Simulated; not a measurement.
# Debugging a many-body input for RbCaH3 (Pm-3m)

Aim: the G0W0 gap of RbCaH3 (Pm-3m). The first input has a fault.

Method: G0W0 on PBE, plane waves, PAW.

**1. Starting point**

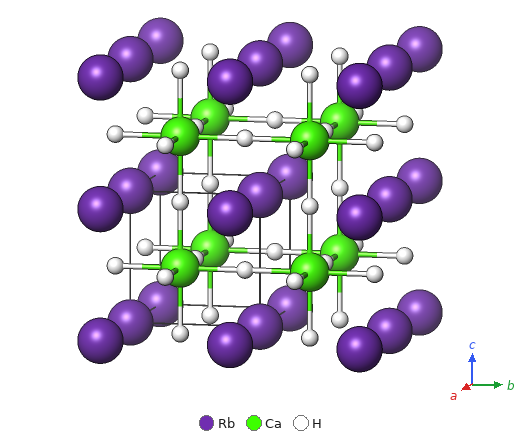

Start, viewed slightly off an axis; rubidium purple, calcium green, hydrogen white. 2×2×2 cells are drawn. Some periodic images of atoms are drawn too.

The cell and positions come from the Crystallography Open Database and are kept as given unless a step says otherwise. The default PAW set here is soft_2. Its files were made with PBE.

**2. First try**

File input.yaml:

```yaml
crystal:
  lattice:
    - [4.547, 0.0, 0.0]
    - [0.0, 4.547, 0.0]
    - [0.0, 0.0, 4.547]
  atoms:
    - { symbol: Rb, position: [0.0, 0.0, 0.0] }
    - { symbol: Ca, position: [0.5, 0.5, 0.5] }
    - { symbol: H, position: [0.0, 0.5, 0.5] }
    - { symbol: H, position: [0.5, 0.0, 0.5] }
    - { symbol: H, position: [0.5, 0.5, 0.0] }
kpoints:
  mp_grid: { grid: [2, 2, 2] }
hamiltonian:
  xc: pbe
scf:
  occupations: { method: fixed }
gw:
  n_empty_bands: 99
  ecut_chi: 60
  qp_bands: [v2, c2]
  qp_kpoints: band_edges
  screening: { model: contour_deformation }
  ENCUTGW: 1
```

The run is started by

```bash
$ dft run input.yaml --threads 3 --pin off --max-ram 64512MiB --backend cuda --events-out ev --progress --plain --runs-dir out --devices 1 --max-vram 24GiB  # rebuilt from the run's record
```

Numbers of over 12 decimals in the logs are rounded to 6 here.

What it wrote:

```text
Error: YAML parse error: error: line 24 column 3: unknown field `ENCUTGW`, expected one of n_empty_bands, n_guard_bands, ecut_chi, ecutfock_ratio, q_mesh, qp_bands, qp_kpoints, plasmon_pole_fit_frequency, screening, pair_densities, static_remainder, bse
  --> <input>:24:3
   |
22 |   qp_kpoints: band_edges
23 |   screening: { model: contour_deformation }
24 |   ENCUTGW: 1
   |   ^ unknown field `ENCUTGW`, expected one of n_empty_bands, n_guard_bands, ecut_chi, ecutfock_ratio, q_mesh, qp_bands, qp_kpoints, plasmon_pole_fit_frequency, screening, pair_densities, static_remainder, bse
```

The job ended after 0.02 s (3 threads of AMD EPYC 7R13 (Zen 3), shared host; peak memory 0.06 GiB).

Q: What is the fault?

The program refused the input before any cycle.

The program's message: “Error: YAML parse error: error: line 24 column 3: unknown field `ENCUTGW`, expected one of n_empty_bands, n_guard_bands, ecut_chi, ecutfock_ratio, q_mesh, qp_bands, qp_kpoints, plasmon_pole_fit_freque …”

The fault: a keyword of another program. The key belongs to another code's input; here the screening cutoff is gw.ecut_chi and the count of bands gw.n_empty_bands.

**3. A better input**

Now the one-shot GW correction: screening in the RPA, then the self-energy of the levels asked for.

input.yaml, the sections that differ from step 2:

```yaml
kpoints:
  mp_grid: { grid: [4, 4, 4] }
gw:
  n_empty_bands: 213
  ecut_chi: 100.0
  qp_bands: [v2, c2]
  qp_kpoints: band_edges
  screening: { model: contour_deformation }
# crystal, hamiltonian, scf: as in step 2
```

What it wrote:

```text
GPUs: using 1 of 1 available (devices: 1).
[...]
device memory: the entry about to start is reckoned to put 0.6 GiB on a device that reports 72.8 GiB free (of which the cap on the GPU budget leaves the run 24.0 GiB)
GPU FFT provider: cuFFT
GPU libraries: cuBLAS 13.8.2, cuFFT 12.4.0, cuSOLVER 12.3.4
Crystal: 5 atoms, lattice volume = 94.010 Å³
Basis set: ecut = 420 eV, 1839 PW (Γ)
Bands: 16, of which v1, the nominal top of the filled ones, is band 11 counted from 1 (10 counted from 0)
Symmetry: 48 space group operations
[...]
k-points: 10 of 64
[...]
GPU buffer pool allocated for 32768 grid points (all kernels)
GPU transforms: local potential and band sums: pruned to the plane-wave sphere, on 32×32×32
[...]
SCF iter   1: F=—  HF=-5133.748724 eV  |F-HF|=—  |Δ(HF+E_count)|=         —  Δρ=9.19e-4  dr2=1.05e-3  ethr=1.77e-3  ⟨swp⟩=4.8  Hψ=767  notcnv=0  defer=21
[...]
0    12      8.1863    -6.6449    -5.2676   -13.8425  0.7646    10.2254    10.1163  root ?
     0    13      8.1863    -6.6449    -5.2676   -13.8425  0.7646    10.2254    10.1163  root ?
     1    10      1.6529   -14.5259     2.2491   -10.8435  0.7581     0.1729     0.2196  root
     1    11      1.7527   -14.5780     2.1935   -11.0183  0.7563     0.3451     0.3865  root
     1    12      7.9183    -6.3700    -5.0737   -13.2742  0.7698     9.8427     9.7488  root
     1    13      7.9183    -6.3700    -5.0737   -13.2742  0.7698     9.8427     9.7488  root
     2    10      1.3369   -13.9928     2.3010   -10.1654  0.7602    -0.2472    -0.1895  root
     2    11      1.8692   -14.7181     2.1693   -11.1954  0.7569     0.4764     0.5158  root
[...]
9    10      1.8078   -14.4735     2.2866   -10.6545  0.7620     0.2234     0.2753  root
     9    11      1.8078   -14.4735     2.2866   -10.6545  0.7620     0.2234     0.2753  root
     9    12      6.5215    -5.4440    -4.0632   -10.7956  0.7987     7.8414     7.8100  root
     9    13      6.5215    -5.4440    -4.0632   -10.7956  0.7987     7.8414     7.8100  root
[key lines of the parts left out:]
SCF converged after 6 iterations
Free energy (F): -5133.749242 eV
Fermi energy:    1.989825 eV
```

It took 8.7 s on 1 × NVIDIA H100 80GB HBM3 (shared by 3 runs) with 3 threads; peak memory 1.2 GiB; 9.8 s of CPU time.

Reading the cycles: dr2 is the Hartree energy of the density residual (eV), the measure of convergence; HF is the Harris–Foulkes estimate of the energy, which meets the free energy F at convergence.

Numbers from this step:

```
bands summed                                 : 224
RPA ε∞ on this mesh (eigenvalues)            : 2.878, 2.878, 2.878
plane waves in the screening matrix          : 203
q-points in the mesh                         : 64
G0W0 gap on the mesh                         : 5.658 eV
k of the valence top                         : 0, 0, -0.5
k of the conduction bottom                   : 0, -0.5, -0.5
starting gap on the mesh                     : 3.281 eV
Z at the valence top                         : 0.7569
Z at the conduction bottom                   : 0.8189
least direct G0W0 gap on the computed points : 5.705 eV
```

The gap on the mesh goes from 3.28 eV to 5.66 eV, a correction of +2.38 eV, though a band edge has moved to another state.

**4. Outcome**

- first try: refused after 0.02 s
- better run: G0W0 gap on the mesh 5.66 eV (4×4×4 mesh, 213 empty bands, screening to 100 eV)

In words: The second run differs in: mesh, empty bands, screening cutoff (eV) and ENCUTGW. Bands and cutoff are finite, so the gap is not at the basis limit. The miss can reach some tenths of an eV and take either sign; the mesh is an error of its own. This is the ideal cubic cell; many perovskites, halides above all, are cubic only on average, and local tilts or off-centring can widen the gap. The many-body steps are scalar-relativistic: spin-orbit coupling is not in them.

[Paths, hosts, dates, memory and timing lines, banners, echoed tables and standing remarks are left out of the program output.]

[Logs are printed without paths, hosts, clocks, repeated set-up lines and the standing remarks that a program may print on its own settings, such as how far it seeks lower states.]

[Runs of the session that timed out or met a known fault of the program may be left out.]

[Cells called generated may have been cut or substituted from an entry of the Crystallography Open Database or the Materials Project.]

[Hosts, paths, dates, database ids (printed as entryN), source tags and the programs' standing remarks are cut or masked in the printed files.]
